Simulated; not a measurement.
# CH₉N₃Si: trial inputs and their diagnosis

Aim: try 3 inputs for CH₉N₃Si as typed, read how each ends, and find what has to change.

Computed with an electronic-structure code, Gaussian basis. Level: the settings change from run to run.

## 1. The molecule

The structure was relaxed beforehand with PBE0-D4 in a triple-zeta def2 set.

SMILES `NC[SiH](N)N`, 14 atoms, charge 0, spin multiplicity 1.

Atoms are counted from 1 here; the program's logs count them from 0.

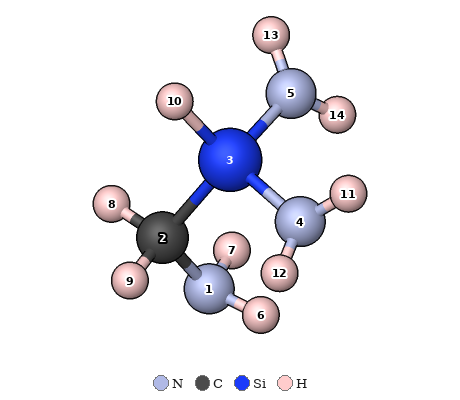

The geometry (nitrogen light blue, carbon dark grey, silicon blue, hydrogen pink); atoms are numbered from 1 in the order of the file.

Coordinates:

```
N     0.26920   -0.98344    1.75888
C     0.89154    0.16040    1.07354
Si    0.10166    0.59524   -0.57937
N     0.37448   -0.78260   -1.57455
N    -1.59554    0.82990   -0.55467
H     0.19474   -1.76411    1.11543
H    -0.68226   -0.74517    2.01507
H     0.85506    1.02727    1.74182
H     1.96114   -0.04868    0.94405
H     0.64724    1.90064   -1.06891
H    -0.06993   -0.83628   -2.47725
H     1.28006   -1.22373   -1.59211
H    -1.99970    1.74507   -0.45871
H    -2.24049    0.09638   -0.31461
```

## 2. Attempt 1

in.yaml

```yaml
crystal:
  periodic: [true, true, true]
  atoms:
    - {symbol: N, position_ang: [0.269203, -0.983440, 1.758880]}
    - {symbol: C, position_ang: [0.891540, 0.160405, 1.073536]}
    - {symbol: Si, position_ang: [0.101660, 0.595240, -0.579371]}
    - {symbol: N, position_ang: [0.374475, -0.782601, -1.574550]}
    - {symbol: N, position_ang: [-1.595536, 0.829896, -0.554672]}
    - {symbol: H, position_ang: [0.194737, -1.764108, 1.115428]}
    - {symbol: H, position_ang: [-0.682258, -0.745172, 2.015073]}
    - {symbol: H, position_ang: [0.855065, 1.027274, 1.741818]}
    - {symbol: H, position_ang: [1.961137, -0.048678, 0.944047]}
    - {symbol: H, position_ang: [0.647236, 1.900643, -1.068910]}
    - {symbol: H, position_ang: [-0.069931, -0.836276, -2.477249]}
    - {symbol: H, position_ang: [1.280064, -1.223727, -1.592110]}
    - {symbol: H, position_ang: [-1.999703, 1.745069, -0.458712]}
    - {symbol: H, position_ang: [-2.240489, 0.096378, -0.314606]}
basis:
  gaussian: {orbitals: def2-mTZVP}
hamiltonian: {xc: {name: B2GP-PLYP}}
accuracy: high
output: {forces: true}
```

The run is started by

```bash
dft run in.yaml --threads 4 --pin off --events-out ev --progress --plain --max-ram 10444MiB
```

Log:

```text
Error: YAML parse error: error: line 2 column 3: crystal: missing field `lattice` (a structure is typed as `lattice` and `atoms`, a molecule's as `atoms` in Å alone, or read from a run's directory, `checkpoint`)
 --> <input>:2:3
  |
1 | crystal:
2 |   periodic: [true, true, true]
  |   ^ crystal: missing field `lattice` (a structure is typed as `lattice` and `atoms`, a molecule's as `atoms` in Å alone, or read from a run's directory, `checkpoint`)
3 |   atoms:
4 |     - {symbol: N, position_ang: [0.269203, -0.983440, 1.758880]}
  |
```

It took 0.05 s on 4 threads of Arm Neoverse V1, shared host.

What is wrong: Refused before any calculation. The molecule is marked periodic without a cell. Fix: set periodic to false, or give a lattice.

## 3. Attempt 2

in.yaml

```yaml
crystal:
  periodic: [false, false, false]
  atoms:
    - {symbol: N, position_ang: [0.269203, -0.983440, 1.758880]}
    - {symbol: C, position_ang: [0.891540, 0.160405, 1.073536]}
    - {symbol: Si, position_ang: [0.101660, 0.595240, -0.579371]}
    - {symbol: N, position_ang: [0.374475, -0.782601, -1.574550]}
    - {symbol: N, position_ang: [-1.595536, 0.829896, -0.554672]}
    - {symbol: H, position_ang: [0.194737, -1.764108, 1.115428]}
    - {symbol: H, position_ang: [-0.682258, -0.745172, 2.015073]}
    - {symbol: H, position_ang: [0.855065, 1.027274, 1.741818]}
    - {symbol: H, position_ang: [1.961137, -0.048678, 0.944047]}
    - {symbol: H, position_ang: [0.647236, 1.900643, -1.068910]}
    - {symbol: H, position_ang: [-0.069931, -0.836276, -2.477249]}
    - {symbol: H, position_ang: [1.280064, -1.223727, -1.592110]}
    - {symbol: H, position_ang: [-1.999703, 1.745069, -0.458712]}
    - {symbol: H, position_ang: [-2.240489, 0.096378, -0.314606]}
basis:
  gaussian: {orbitals: cc-pVTZ-DK, fitting: {mean_field: def2-universal-jkfit}}
magnetization: {spin_polarized: true, initial_magnetization: 6}
hamiltonian: {xc: {name: B97}}
output: {forces: true}
```

Launched as before.

Log, shortened:

```text
Functional definition: B97
  name "B97"
  cite "Becke, J. Chem. Phys. 107, 8554 (1997) doi:10.1063/1.475007"
[...]
      + integral(e_c_pw_opposite_spin*poly(b97_u_opposite, cos0, cos1, cos2))
596 factors; integrals over basis functions are off by at most 1.1e0 eV
[...]
mean field -13532.55764227 eV, -497.3123206565 hartree, gradient 6.3e-6 eV, S^2 12.010837; 10 other end points of the search recorded, 0 dependent functions left out
[...]
reference -13532.55770096 eV, -497.3123228131 hartree; 28, 22 occupied and 252, 258 virtual orbitals, 596 factors
Total energy: -13532.55770096 eV, -497.3123228131 hartree
Relativity: scalar
Atom 0 at     0.269203    -0.983440     1.758880 Å, force     1.057232     2.704805    -1.905649 eV/Å
Atom 1 at     0.891540     0.160405     1.073536 Å, force     1.314002    -0.549029     3.256349 eV/Å
[...]
Atom 4 at    -1.595536     0.829896    -0.554672 Å, force    -2.424996    -0.345804     0.376105 eV/Å
Atom 5 at     0.194737    -1.764108     1.115428 Å, force     0.680087    -2.378383    -0.643631 eV/Å
Atom 6 at    -0.682258    -0.745172     2.015073 Å, force    -1.829593     0.436174     1.621682 eV/Å
Atom 7 at     0.855065     1.027274     1.741818 Å, force    -0.396647     0.055602     0.034800 eV/Å
Atom 8 at     1.961137    -0.048678     0.944047 Å, force    -0.212529    -0.267555    -0.506345 eV/Å
Atom 9 at     0.647236     1.900643    -1.068910 Å, force     0.356251    -0.279862     0.277806 eV/Å
Atom 10 at    -0.069931    -0.836276    -2.477249 Å, force    -1.244663    -0.377738    -1.774166 eV/Å
Atom 11 at     1.280064    -1.223727    -1.592110 Å, force     1.620026    -1.233302     0.233476 eV/Å
Atom 12 at    -1.999703     1.745069    -0.458712 Å, force    -1.037567     2.407691    -0.034223 eV/Å
Atom 13 at    -2.240489     0.096378    -0.314606 Å, force    -1.521812    -1.615080     0.164523 eV/Å
Dipole moment:     0.164320     0.009940     0.157812 e Å
```

Wall time 44 s (4 threads of Arm Neoverse V1, shared host); peak memory 0.94 GiB.

What is wrong: The run converged, but a converged run isn't a right one. The spin is set far too high for this molecule. It asks for 6 unpaired electrons; the ground state has 0. Its energy belongs to an excited spin state, not the ground state. To mend it, set initial_magnetization back to that of the ground state.

## 4. Attempt 3

in.yaml

```yaml
crystal:
  periodic: [false, false, false]
  atoms:
    - {symbol: N, position_ang: [0.269203, -0.983440, 1.758880]}
    - {symbol: C, position_ang: [0.891540, 0.160405, 1.073536]}
    - {symbol: Si, position_ang: [0.101660, 0.595240, -0.579371]}
    - {symbol: N, position_ang: [0.374475, -0.782601, -1.574550]}
    - {symbol: N, position_ang: [-1.595536, 0.829896, -0.554672]}
    - {symbol: H, position_ang: [0.194737, -1.764108, 1.115428]}
    - {symbol: H, position_ang: [-0.682258, -0.745172, 2.015073]}
    - {symbol: H, position_ang: [0.855065, 1.027274, 1.741818]}
    - {symbol: H, position_ang: [1.961137, -0.048678, 0.944047]}
    - {symbol: H, position_ang: [0.647236, 1.900643, -1.068910]}
    - {symbol: H, position_ang: [-0.069931, -0.836276, -2.477249]}
    - {symbol: H, position_ang: [1.280064, -1.223727, -1.592110]}
    - {symbol: H, position_ang: [-1.999703, 1.745069, -0.458712]}
    - {symbol: H, position_ang: [-2.240489, 0.096378, -0.314606]}
basis:
  gaussian: {orbitals: cc-pVDZ, final_grid: {core_spheres: 1, valence_spheres: 1, degree: 5}}
total_charge: 1
magnetization: {spin_polarized: true, initial_magnetization: 1}
hamiltonian: {xc: {name: r2SCAN}}
output: {forces: true}
```

Same command.

Log, shortened:

```text
Functional definition: r2SCAN
  name "r2SCAN"
  cite "Furness, Kaplan, Ning, Perdew & Sun, J. Phys. Chem. Lett. 11, 8208 (2020) doi:10.1021/acs.jpclett.0c02405"
  cite "Furness, Kaplan, Ning, Perdew & Sun, J. Phys. Chem. Lett. 11, 9248 (2020) doi:10.1021/acs.jpclett.0c03077"
  parent r2scan
[...]
1534 factors; their error is unknown
[...]
mean field -13471.60041478 eV, -495.0721838645 hartree, gradient 3.4e-5 eV, S^2 0.771008; 6 other end points of the search recorded, 0 dependent functions left out
[...]
reference -13471.60044315 eV, -495.0721849070 hartree; 25, 24 occupied and 94, 95 virtual orbitals, 1534 factors
Total energy: -13471.60044315 eV, -495.0721849070 hartree
Atom 0 at     0.269203    -0.983440     1.758880 Å, force    -4.061005     6.110505    -9.033698 eV/Å
Atom 1 at     0.891540     0.160405     1.073536 Å, force    -3.682346    -3.733732     0.459426 eV/Å
[...]
Atom 4 at    -1.595536     0.829896    -0.554672 Å, force    10.657909    -2.684019    -0.565536 eV/Å
Atom 5 at     0.194737    -1.764108     1.115428 Å, force     0.713132     5.502601     3.714488 eV/Å
Atom 6 at    -0.682258    -0.745172     2.015073 Å, force     8.002184    -1.769698    -1.860901 eV/Å
Atom 7 at     0.855065     1.027274     1.741818 Å, force    -0.184378    -3.335964    -3.257510 eV/Å
Atom 8 at     1.961137    -0.048678     0.944047 Å, force    -4.389377     0.475267    -0.170064 eV/Å
Atom 9 at     0.647236     1.900643    -1.068910 Å, force    -1.682424    -2.023590     0.495527 eV/Å
Atom 10 at    -0.069931    -0.836276    -2.477249 Å, force     3.019648     0.243289     6.726237 eV/Å
Atom 11 at     1.280064    -1.223727    -1.592110 Å, force    -7.202620     3.827052     0.398646 eV/Å
Atom 12 at    -1.999703     1.745069    -0.458712 Å, force     2.811215    -6.356624    -1.127377 eV/Å
Atom 13 at    -2.240489     0.096378    -0.314606 Å, force     4.370707     4.885176    -1.598698 eV/Å
Dipole moment:    -0.113263    -0.200836     0.151851 e Å
```

It took 4.6 s on 4 threads of Arm Neoverse V1, shared host; peak memory 0.28 GiB.

**Diagnosis.** It ended without an error, which proves nothing about the input. The integration grid is far too coarse. It also asks for charge 1 and multiplicity 2, another species or state than the molecule above. Its energy carries the error of the grid. Cure: drop final_grid and take the default grid, and set charge and spin to those of the species named.

## 5. Summary

| attempt | level | ended | cause | time |
| --- | --- | --- | --- | --- |
| 1 | B2GP-PLYP/def2-mTZVP | refused | the molecule is marked periodic without a cell | 0.05 s |
| 2 | B97/cc-pVTZ-DK | converged | the spin is set far too high for this molecule | 44 s |
| 3 | r2SCAN/cc-pVDZ | converged | the integration grid is far too coarse | 4.6 s |

In words: 1 refused, 2 converged. A refusal costs next to no computing time. The dangerous case is the input that converges on a wrong geometry, charge, spin, basis or grid: often only a look at the input shows it.
